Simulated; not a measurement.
Consider SrPb2N2.

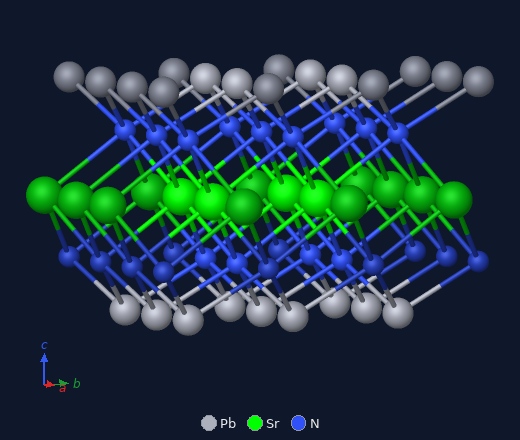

The structure (lead light grey, strontium green, nitrogen blue). 2×2×1 cells are drawn. Some periodic images of atoms are drawn too.

The cell holds 5 atoms: 2 Pb, 1 Sr and 2 N. Cell: a = 3.674 Å, b = 3.620 Å, c = 20.830 Å, α = 90.0°, β = 90.0°, γ = 120.5°. It derives from SrPb2N2. One layer cut from layered SrPb2N2. Vacuum lies along c.

```xyz
5
Lattice="3.6739 0.0000 0.0000 -1.8369 3.1193 0.0000 0.0000 0.0000 20.8300" Properties=species:S:1:pos:R:3
Pb    0.0000    0.0000    7.5001
Pb    0.0000    2.0795   13.3299
Sr    1.8369    1.0398   10.4150
N     0.0000    0.0000   12.0426
N     0.0000    2.0795    8.7874
```

Level of theory: DFT, PBE, plane-wave PAW, default files, scalar-relativistic, independent-particle optical response without local fields. Settings: response mesh 12×12×1, line width 0.15 eV, cutoff 420 eV, fixed occupations, geometry relaxed. Values taken over the cell's volume include its vacuum. The atoms keep their fractional positions in the strained cell; they aren't relaxed. Excitons and phonon-assisted transitions are missing, and so are local fields; PBE gaps are as a rule too small, which pulls the onset down and the polarisability up, while the missing spin-orbit coupling works the other way with such heavy atoms.

Question: What does the calculation give for the Im polarisability per area against photon energy?

Light drives vertical transitions, so the absorption sets in only above the least direct gap, 1.25 eV, apart from the broadening. The Im polarisability per area (E ∥ x) has its highest peak at 3.2 eV. It passes 3 % of its top at 1.6 eV.

Table of Im polarisability per area by photon energy; read off at these points:

```tsv
photon energy (eV)	E ∥ x (Å)	E ∥ y (Å)
1.0	0	1.6e-4
2.0	2.82	2.66
3.0	13.0	13.7
3.2	17.6	16.7
4.0	9.99	10.4
5.0	6.44	6.23
6.0	5.40	4.95
6.2	6.23	5.41
7.0	2.62	2.72
8.0	1.33	1.52
9.0	1.39	1.59
10.0	0.896	0.886
11.0	0.987	0.958
12.0	0.758	0.756
13.0	0.802	0.846
14.0	0.515	0.523
15.0	0.410	0.440
```

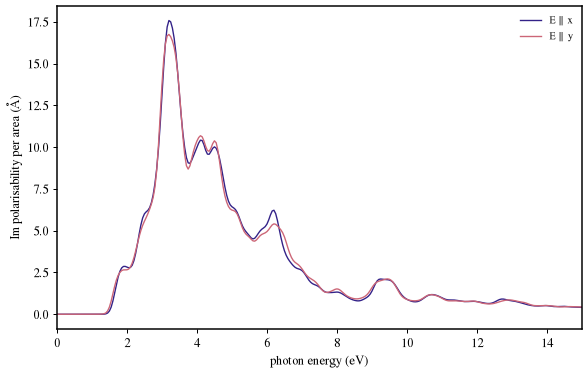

Im polarisability per area, plotted against photon energy.

The run (SCF and optical response, PBE, SrPb2N2, 5 atoms, k-mesh 9×9×1, cutoff 420 eV, dense mesh 12×12×1) took 69 s on 4 threads of Arm Neoverse V2, shared host.

[Logs are printed without paths, hosts, clocks, repeated set-up lines and the standing remarks that a program may print on its own settings, such as how far it seeks lower states.]

[Hosts, paths, dates, database ids (printed as entryN), source tags and the programs' standing remarks are cut or masked in the printed files.]
